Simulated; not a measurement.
# Geometry relaxation of ZrS$_{2}$ (part 1 of 2)

- system: ZrS$_{2}$ (slab, 6 atoms in the cell)
- method: DFT PBE+D3(BJ), scalar-relativistic, plane waves, PAW, no spin polarisation

The structure derives from an entry of the Crystallography Open Database. The input holds or restrains some coordinates.

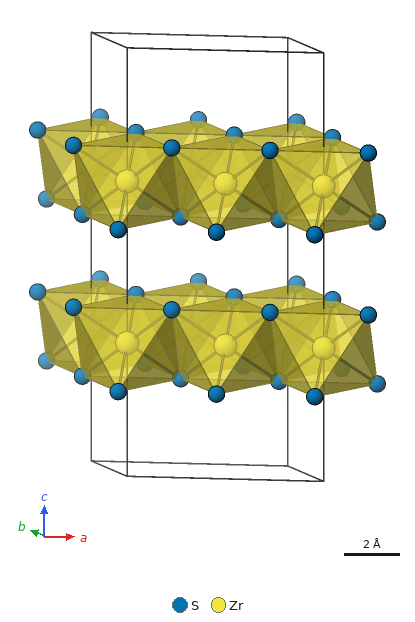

Figure 1. The starting structure (polyhedral view of the 2 × 1 repeat of the cell, with the vacuum cut short, seen slightly off an axis; polyhedra are completed across the faces of the cell).

Input
```yaml
crystal:
  lattice:
    - [3.6485684075, 0.0, 0.0]
    - [-1.8242842038, 3.1597529283, 0.0]
    - [0.0, 0.0, 23.3341557768]
  atoms:
    - { symbol: S, position: [0.6666666667, 0.3333333333, 0.1928503453] }
    - { symbol: Zr, position: [0.0, 0.0, 0.255352561] }
    - { symbol: S, position: [0.3333333333, 0.6666666667, 0.3176554912] }
    - { symbol: S, position: [0.6666666667, 1.3333333333, 0.4508845335] }
    - { symbol: Zr, position: [0.0, 1.0, 0.5131883074] }
    - { symbol: S, position: [0.3333333333, 1.6666666667, 0.5756910011] }
basis:
  ecutwfc: 420
kpoints:
  mp_grid: { grid: [9, 9, 1] }
hamiltonian:
  xc: pbe
  dispersion: d3bj
scf:
  occupations: { method: gaussian, width: 0.05 }
output:
  forces: true
  eigenvalues: true
relax:
  adjacent_minimum: "off"
  f_tol: 0.003
  max_steps: 20
  constraints: [{ site: 0 }, { sites: [1, 2, 3, 4, 5], fix: xy }]
efield:
  axis: 3
  dipole_correction: true
  ramp_width: 0.04
```

Run as:
```bash
dft run input.yaml --threads 1 --pin off --max-ram 3072MiB --backend cpu --events-out ev --progress --plain --runs-dir out
```

What the program printed
```
Engine: dft, aarch64-unknown-linux-gnu
Pseudopotentials: kind: paw
Pseudopotential: S, paw, valence charge 6, recommended cutoff 420 eV (normal), S.paw
Pseudopotential: Zr, paw, valence charge 12, recommended cutoff 420 eV (normal), Zr.paw
Functional definition: PBE
  parameter kappa = 0.804
  parameter beta = 0.06672455060314922
  exchange = pbe_x(kappa = kappa, mu = beta*pi^2/3)
  correlation = pbe_c(beta = beta)
Crystal: 6 atoms, lattice volume = 269.010 Å³
Basis set: ecut = 420 eV, 5189 PW (Γ), exchange–correlation on 50×50×320 points (8 copies of the dense FFT grid, shifted against one another)
Bands: 30, of which v1, the nominal top of the filled ones, is band 24 counted from 1 (23 counted from 0)
Symmetry: 6 space group operations
k-points: 12 of 81 (time reversal used)
Non-local potential: S, projectors of the file, l = 0: 2, l = 1: 2, l = 2: 2
Non-local potential: Zr, projectors of the file, l = 0: 3, l = 1: 2, l = 2: 2, l = 3: 2
PAW form: soft (Blöchl's): semilocal exchange-correlation on the pseudo side does not see the compensation charge
PAW one-centre angular grid: S, 110 points (default); XC on 64 Gauss nodes
PAW one-centre angular grid: Zr, 590 points (default); XC on 64 Gauss nodes
Initial density: superposition of atomic densities (neutral atoms: chi_scale 0, normalization atom), corrected by the library's trained network
Initial wavefunctions: pseudopotential atomic-orbital guess
Functional: x = pbe(κ = 0.804, μ = 0.2195149727645171), c = pbe(β = 0.06672455060314922)
SCF iter   1: F=—  HF=-11987.010733 eV  |F-HF|=—  |Δ(HF+E_count)|=         —  Δρ=1.17e-3  dr2=2.08e-2  ethr=1.77e-3  p=-0.000 e·Å  D=-2.47e-7 V/Å  ΔV_dip=0.00 eV  dr2_dipole=1.63e-10  V_vac-E_F(+/−)=5.71/5.71 eV  ⟨swp⟩=6.4  Hψ=1677  notcnv=0
efield: sawtooth ramp at fractional position 0.8643 (placed from the atoms, in the widest stretch of the axis that holds none; the zero of the levels goes with the place), width 0.0400; the density the first Hamiltonian is built on has a dipole p = -0.000 e·Å; the dipole correction subtracts the counter field D = -2.47e-7 V/Å, which shifts the + side's vacuum level by +0.00 eV against the − side's; the planar-averaged density in the ramp window peaks in size at 5.2e-5 e/Å³
preconditioner: auto → Resta (q_TF=auto, 2.047 Å⁻¹)  ε∞=4.1  [insulator: Δε(μ)=1.060 eV  Ē_g=7.218 eV  σ=0.050 eV  W_gap=1.00  n_scr=32 (ndim 8)  ℏωp=12.8 eV  f_vac=0.480  D(μ)=0.00/eV (n_scr^D=0)  ε∞_Penn≈4.1  vacuum switching on, ρ_ref=3.8e-3 e/Å³]
SCF iter   2: F=—  HF=-11987.012134 eV  |F-HF|=—  |Δ(HF+E_count)|=   1.40e-3  Δρ=7.19e-4  dr2=3.23e-3  ethr=4.32e-5  p=-0.000 e·Å  D=-4.69e-7 V/Å  ΔV_dip=0.00 eV  dr2_dipole=1.25e-8  V_vac-E_F(+/−)=5.81/5.81 eV  ⟨swp⟩=2.0  Hψ=666  notcnv=0  defer=3
SCF iter   3: F=—  HF=-11987.012141 eV  |F-HF|=—  |Δ(HF+E_count)|=   6.88e-6  Δρ=3.42e-4  dr2=5.11e-4  ethr=6.74e-6  p=0.000 e·Å  D=1.06e-5 V/Å  ΔV_dip=-0.00 eV  dr2_dipole=1.17e-9  V_vac-E_F(+/−)=5.80/5.81 eV  ⟨swp⟩=2.2  Hψ=466  notcnv=0  defer=3
SCF iter   4: F=—  HF=-11987.012644 eV  |F-HF|=—  |Δ(HF+E_count)|=   5.03e-4  Δρ=1.08e-4  dr2=6.31e-5  ethr=1.06e-6  p=-0.000 e·Å  D=-2.43e-6 V/Å  ΔV_dip=0.00 eV  dr2_dipole=1.48e-9  V_vac-E_F(+/−)=5.84/5.84 eV  ⟨swp⟩=2.1  Hψ=489  notcnv=0  defer=3
SCF iter   5: F=—  HF=-11987.012872 eV  |F-HF|=—  |Δ(HF+E_count)|=   2.27e-4  Δρ=3.70e-5  dr2=1.17e-5  ethr=1.31e-7  p=0.000 e·Å  D=2.78e-6 V/Å  ΔV_dip=-0.00 eV  dr2_dipole=6.41e-10  V_vac-E_F(+/−)=5.86/5.86 eV  ⟨swp⟩=2.2  Hψ=501  notcnv=0  defer=3
SCF iter   6: F=—  HF=-11987.012868 eV  |F-HF|=—  |Δ(HF+E_count)|=   3.66e-6  Δρ=1.67e-5  dr2=1.89e-6  ethr=2.43e-8  p=-0.000 e·Å  D=-9.09e-6 V/Å  ΔV_dip=0.00 eV  dr2_dipole=1.09e-8  V_vac-E_F(+/−)=5.87/5.87 eV  ⟨swp⟩=2.0  Hψ=513  notcnv=0  defer=3
SCF iter   7: F=—  HF=-11987.012868 eV  |F-HF|=—  |Δ(HF+E_count)|=   2.68e-7  Δρ=8.08e-6  dr2=3.90e-7  ethr=3.94e-9  p=0.000 e·Å  D=9.97e-6 V/Å  ΔV_dip=-0.00 eV  dr2_dipole=9.37e-9  V_vac-E_F(+/−)=5.87/5.87 eV  ⟨swp⟩=2.0  Hψ=484  notcnv=0  defer=3
SCF iter   8: F=-11987.012868 eV  HF=-11987.012868 eV  |F-HF|=3.75e-9  |Δ(HF+E_count)|=   2.20e-8  Δρ=2.81e-6  dr2=4.46e-8  ethr=4.69e-10  p=-0.000 e·Å  D=-6.22e-6 V/Å  ΔV_dip=0.00 eV  dr2_dipole=5.40e-9  V_vac-E_F(+/−)=5.87/5.87 eV  ⟨swp⟩=10.2  Hψ=1517  notcnv=0
SCF 1 converged in 8 iterations: F = -11987.012868 eV  dr2 = 4.46e-8
  greatest PAW one-centre occupation: 0.995 electrons in one spin orbital (limit 2), on the Zr atom at site 1 (counted from 0), in its partial waves of l = 0
relax step   1: F+E_penalty+E_count = -11987.01286798 eV  Δ(F+E_penalty+E_count) = +0.000e0 eV  max|allowed force component| = 9.226e-2 eV/Å  Δτ_max = 0.0000 Å  (8 SCF iters, dr2 threshold 2.25e-7 eV, accepted)
Initial density: handed on by an earlier stage of this run
Initial wavefunctions: those handed on with the density
iter 1 solved again at ethr=3.86e-4 eV; its pass at ethr=3.10e-3 eV (dr2=1.85e-1 eV) is discarded
SCF iter   1: F=—  HF=-11987.047363 eV  |F-HF|=—  |Δ(HF+E_count)|=         —  Δρ=7.65e-3  dr2=1.89e-1  ethr=3.86e-4  p=-0.000 e·Å  D=-6.43e-6 V/Å  ΔV_dip=0.00 eV  dr2_dipole=1.10e-2  V_vac-E_F(+/−)=5.86/5.86 eV  ⟨swp⟩=1.4  Hψ=1617  notcnv=0  defer=19
efield: sawtooth ramp at fractional position 0.8643 (handed on by an earlier solve), width 0.0400; the density the first Hamiltonian is built on has a dipole p = -0.000 e·Å; the dipole correction subtracts the counter field D = -6.43e-6 V/Å, which shifts the + side's vacuum level by +0.00 eV against the − side's; the planar-averaged density in the ramp window peaks in size at 3.7e-7 e/Å³
preconditioner: auto → Resta (q_TF=auto, 2.047 Å⁻¹)  ε∞=4.1  [insulator: Δε(μ)=1.045 eV  Ē_g=7.224 eV  σ=0.050 eV  W_gap=1.00  n_scr=32 (ndim 8)  ℏωp=12.8 eV  f_vac=0.489  D(μ)=0.00/eV (n_scr^D=0)  ε∞_Penn≈4.1  vacuum switching on, ρ_ref=3.8e-3 e/Å³]
SCF iter   2: F=—  HF=-11987.028418 eV  |F-HF|=—  |Δ(HF+E_count)|=   1.89e-2  Δρ=3.64e-3  dr2=4.84e-2  ethr=3.86e-4  p=0.021 e·Å  D=1.44e-2 V/Å  ΔV_dip=-0.33 eV  dr2_dipole=7.07e-3  V_vac-E_F(+/−)=5.60/5.94 eV  ⟨swp⟩=2.5  Hψ=566  notcnv=0  defer=19
SCF iter   3: F=—  HF=-11987.025177 eV  |F-HF|=—  |Δ(HF+E_count)|=   3.24e-3  Δρ=2.34e-3  dr2=1.59e-2  ethr=1.01e-4  p=0.002 e·Å  D=1.40e-3 V/Å  ΔV_dip=-0.03 eV  dr2_dipole=1.08e-3  V_vac-E_F(+/−)=5.84/5.87 eV  ⟨swp⟩=2.2  Hψ=555  notcnv=0  defer=24
SCF iter   4: F=—  HF=-11987.024658 eV  |F-HF|=—  |Δ(HF+E_count)|=   5.18e-4  Δρ=3.18e-4  dr2=2.68e-4  ethr=3.31e-5  p=0.004 e·Å  D=2.47e-3 V/Å  ΔV_dip=-0.06 eV  dr2_dipole=6.41e-5  V_vac-E_F(+/−)=5.84/5.89 eV  ⟨swp⟩=2.7  Hψ=615  notcnv=0  defer=24
SCF iter   5: F=—  HF=-11987.024863 eV  |F-HF|=—  |Δ(HF+E_count)|=   2.04e-4  Δρ=1.47e-4  dr2=1.60e-4  ethr=5.58e-7  p=0.001 e·Å  D=9.27e-4 V/Å  ΔV_dip=-0.02 eV  dr2_dipole=2.48e-5  V_vac-E_F(+/−)=5.86/5.88 eV  ⟨swp⟩=2.4  Hψ=579  notcnv=0  defer=24
SCF iter   6: F=—  HF=-11987.024856 eV  |F-HF|=—  |Δ(HF+E_count)|=   6.37e-6  Δρ=6.80e-5  dr2=2.63e-5  ethr=3.33e-7  p=0.002 e·Å  D=1.11e-3 V/Å  ΔV_dip=-0.03 eV  dr2_dipole=1.12e-6  V_vac-E_F(+/−)=5.86/5.89 eV  ⟨swp⟩=2.0  Hψ=397  notcnv=0  defer=24
SCF iter   7: F=—  HF=-11987.024855 eV  |F-HF|=—  |Δ(HF+E_count)|=   8.01e-7  Δρ=2.06e-5  dr2=3.19e-6  ethr=5.48e-8  p=0.001 e·Å  D=1.00e-3 V/Å  ΔV_dip=-0.02 eV  dr2_dipole=2.16e-7  V_vac-E_F(+/−)=5.86/5.89 eV  ⟨swp⟩=2.0  Hψ=469  notcnv=0  defer=24
SCF iter   8: F=-11987.024855 eV  HF=-11987.024855 eV  |F-HF|=5.08e-8  |Δ(HF+E_count)|=   1.20e-7  Δρ=5.50e-6  dr2=1.68e-7  ethr=1.11e-9  p=0.001 e·Å  D=9.70e-4 V/Å  ΔV_dip=-0.02 eV  dr2_dipole=2.07e-9  V_vac-E_F(+/−)=5.87/5.89 eV  ⟨swp⟩=11.2  Hψ=1825  notcnv=0
SCF 2 converged in 8 iterations: F = -11987.024855 eV  dr2 = 1.68e-7
  greatest PAW one-centre occupation: 0.995 electrons in one spin orbital (limit 2), on the Zr atom at site 4 (counted from 0), in its partial waves of l = 0
relax step   2: F+E_penalty+E_count = -11987.02485531 eV  Δ(F+E_penalty+E_count) = -1.199e-2 eV  max|allowed force component| = 1.525e-1 eV/Å  Δτ_max = 0.1948 Å  (8 SCF iters, dr2 threshold 5.32e-7 eV, accepted)
SCF iter   1: F=—  HF=-11987.037281 eV  |F-HF|=—  |Δ(HF+E_count)|=         —  Δρ=4.22e-3  dr2=5.25e-2  ethr=1.16e-3  p=0.001 e·Å  D=9.70e-4 V/Å  ΔV_dip=-0.02 eV  dr2_dipole=3.31e-3  V_vac-E_F(+/−)=5.87/5.89 eV  ⟨swp⟩=4.0  Hψ=929  notcnv=0  defer=24
efield: sawtooth ramp at fractional position 0.8643 (handed on by an earlier solve), width 0.0400; the density the first Hamiltonian is built on has a dipole p = 0.001 e·Å; the dipole correction subtracts the counter field D = 9.70e-4 V/Å, which shifts the + side's vacuum level by -0.02 eV against the − side's; the planar-averaged density in the ramp window peaks in size at 5.4e-7 e/Å³
preconditioner: auto → Resta (q_TF=auto, 2.047 Å⁻¹)  ε∞=4.1  [insulator: Δε(μ)=1.051 eV  Ē_g=7.226 eV  σ=0.050 eV  W_gap=1.00  n_scr=32 (ndim 8)  ℏωp=12.8 eV  f_vac=0.492  D(μ)=0.00/eV (n_scr^D=0)  ε∞_Penn≈4.1  vacuum switching on, ρ_ref=3.8e-3 e/Å³]
SCF iter   2: F=—  HF=-11987.030322 eV  |F-HF|=—  |Δ(HF+E_count)|=   6.96e-3  Δρ=2.02e-3  dr2=1.22e-2  ethr=1.09e-4  p=0.013 e·Å  D=8.80e-3 V/Å  ΔV_dip=-0.21 eV  dr2_dipole=2.11e-3  V_vac-E_F(+/−)=5.72/5.93 eV  ⟨swp⟩=2.1  Hψ=629  notcnv=0  defer=24
SCF iter   3: F=—  HF=-11987.029398 eV  |F-HF|=—  |Δ(HF+E_count)|=   9.25e-4  Δρ=1.22e-3  dr2=3.64e-3  ethr=2.54e-5  p=0.002 e·Å  D=1.47e-3 V/Å  ΔV_dip=-0.03 eV  dr2_dipole=1.86e-4  V_vac-E_F(+/−)=5.84/5.87 eV  ⟨swp⟩=2.2  Hψ=462  notcnv=0  defer=24
SCF iter   4: F=—  HF=-11987.029401 eV  |F-HF|=—  |Δ(HF+E_count)|=   3.08e-6  Δρ=1.87e-4  dr2=1.10e-4  ethr=7.57e-6  p=0.002 e·Å  D=1.34e-3 V/Å  ΔV_dip=-0.03 eV  dr2_dipole=1.32e-5  V_vac-E_F(+/−)=5.85/5.88 eV  ⟨swp⟩=2.2  Hψ=598  notcnv=0  defer=24
SCF iter   5: F=—  HF=-11987.029559 eV  |F-HF|=—  |Δ(HF+E_count)|=   1.58e-4  Δρ=8.46e-5  dr2=4.38e-5  ethr=2.29e-7  p=0.001 e·Å  D=5.66e-4 V/Å  ΔV_dip=-0.01 eV  dr2_dipole=2.97e-6  V_vac-E_F(+/−)=5.86/5.87 eV  ⟨swp⟩=2.1  Hψ=544  notcnv=0  defer=24
SCF iter   6: F=—  HF=-11987.029558 eV  |F-HF|=—  |Δ(HF+E_count)|=   1.20e-6  Δρ=3.54e-5  dr2=7.37e-6  ethr=9.12e-8  p=0.001 e·Å  D=5.84e-4 V/Å  ΔV_dip=-0.01 eV  dr2_dipole=3.23e-7  V_vac-E_F(+/−)=5.86/5.87 eV  ⟨swp⟩=2.1  Hψ=455  notcnv=0  defer=24
SCF iter   7: F=-11987.029557 eV  HF=-11987.029557 eV  |F-HF|=4.41e-7  |Δ(HF+E_count)|=   7.39e-7  Δρ=1.02e-5  dr2=7.86e-7  ethr=3.03e-9  p=0.001 e·Å  D=4.55e-4 V/Å  ΔV_dip=-0.01 eV  dr2_dipole=2.16e-9  V_vac-E_F(+/−)=5.86/5.87 eV  ⟨swp⟩=11.9  Hψ=1841  notcnv=0
SCF 3 converged in 7 iterations: F = -11987.029557 eV  dr2 = 7.86e-7
relax step   3: F+E_penalty+E_count = -11987.02955663 eV  Δ(F+E_penalty+E_count) = -4.701e-3 eV  max|allowed force component| = 4.026e-2 eV/Å  Δτ_max = 0.1062 Å  (7 SCF iters, dr2 threshold 1.45e-6 eV, accepted)
SCF iter   1: F=—  HF=-11987.029794 eV  |F-HF|=—  |Δ(HF+E_count)|=         —  Δρ=5.60e-4  dr2=1.11e-3  ethr=2.01e-5  p=0.001 e·Å  D=4.55e-4 V/Å  ΔV_dip=-0.01 eV  dr2_dipole=4.48e-5  V_vac-E_F(+/−)=5.86/5.87 eV  ⟨swp⟩=2.0  Hψ=783  notcnv=0  defer=24
efield: sawtooth ramp at fractional position 0.8643 (handed on by an earlier solve), width 0.0400; the density the first Hamiltonian is built on has a dipole p = 0.001 e·Å; the dipole correction subtracts the counter field D = 4.55e-4 V/Å, which shifts the + side's vacuum level by -0.01 eV against the − side's; the planar-averaged density in the ramp window peaks in size at 5.8e-7 e/Å³
preconditioner: auto → Resta (q_TF=auto, 2.047 Å⁻¹)  ε∞=4.1  [insulator: Δε(μ)=1.062 eV  Ē_g=7.234 eV  σ=0.050 eV  W_gap=1.00  n_scr=32 (ndim 8)  ℏωp=12.8 eV  f_vac=0.491  D(μ)=0.00/eV (n_scr^D=0)  ε∞_Penn≈4.1  vacuum switching on, ρ_ref=3.8e-3 e/Å³]
SCF iter   2: F=—  HF=-11987.029668 eV  |F-HF|=—  |Δ(HF+E_count)|=   1.26e-4  Δρ=2.66e-4  dr2=2.45e-4  ethr=2.32e-6  p=-0.001 e·Å  D=-5.11e-4 V/Å  ΔV_dip=0.01 eV  dr2_dipole=1.58e-5  V_vac-E_F(+/−)=5.88/5.87 eV  ⟨swp⟩=2.1  Hψ=574  notcnv=0  defer=24
SCF iter   3: F=—  HF=-11987.029643 eV  |F-HF|=—  |Δ(HF+E_count)|=   2.46e-5  Δρ=1.65e-4  dr2=7.69e-5  ethr=5.11e-7  p=0.000 e·Å  D=1.14e-4 V/Å  ΔV_dip=-0.00 eV  dr2_dipole=4.25e-6  V_vac-E_F(+/−)=5.86/5.87 eV  ⟨swp⟩=2.0  Hψ=475  notcnv=0  defer=24
SCF iter   4: F=—  HF=-11987.029748 eV  |F-HF|=—  |Δ(HF+E_count)|=   1.05e-4  Δρ=2.86e-5  dr2=3.78e-6  ethr=1.60e-7  p=-0.000 e·Å  D=-8.51e-5 V/Å  ΔV_dip=0.00 eV  dr2_dipole=6.27e-7  V_vac-E_F(+/−)=5.87/5.86 eV  ⟨swp⟩=2.4  Hψ=543  notcnv=0  defer=24
SCF iter   5: F=—  HF=-11987.029748 eV  |F-HF|=—  |Δ(HF+E_count)|=   2.28e-7  Δρ=1.31e-5  dr2=4.14e-7  ethr=7.88e-9  p=0.000 e·Å  D=1.26e-5 V/Å  ΔV_dip=-0.00 eV  dr2_dipole=3.46e-8  V_vac-E_F(+/−)=5.86/5.86 eV  ⟨swp⟩=2.1  Hψ=509  notcnv=0  defer=24
SCF iter   6: F=—  HF=-11987.029748 eV  |F-HF|=—  |Δ(HF+E_count)|=   9.10e-8  Δρ=4.36e-6  dr2=1.21e-7  ethr=2.35e-10  p=-0.000 e·Å  D=-1.15e-5 V/Å  ΔV_dip=0.00 eV  dr2_dipole=2.64e-8  V_vac-E_F(+/−)=5.86/5.86 eV  ⟨swp⟩=10.2  Hψ=1757  notcnv=0
SCF iter   7: F=-11987.029748 eV  HF=-11987.029748 eV  |F-HF|=3.90e-9  |Δ(HF+E_count)|=   2.02e-9  Δρ=1.47e-6  dr2=1.04e-8  ethr=2.35e-10  p=0.000 e·Å  D=8.86e-6 V/Å  ΔV_dip=-0.00 eV  dr2_dipole=2.70e-10  V_vac-E_F(+/−)=5.86/5.86 eV  ⟨swp⟩=4.0  Hψ=1149  notcnv=0
SCF 4 converged in 7 iterations: F = -11987.029748 eV  dr2 = 1.04e-8
relax step   4: F+E_penalty+E_count = -11987.02974781 eV  Δ(F+E_penalty+E_count) = -1.912e-4 eV  max|allowed force component| = 1.615e-2 eV/Å  Δτ_max = 0.0145 Å  (7 SCF iters, dr2 threshold 1.13e-7 eV, accepted)
```

The PBE+D3(BJ) relaxation behind this (6 atoms in its input) took 52 s of wall time on one thread of Arm Neoverse V1, with a peak memory of 0.44 GiB. The host was shared, and the program was a development build.
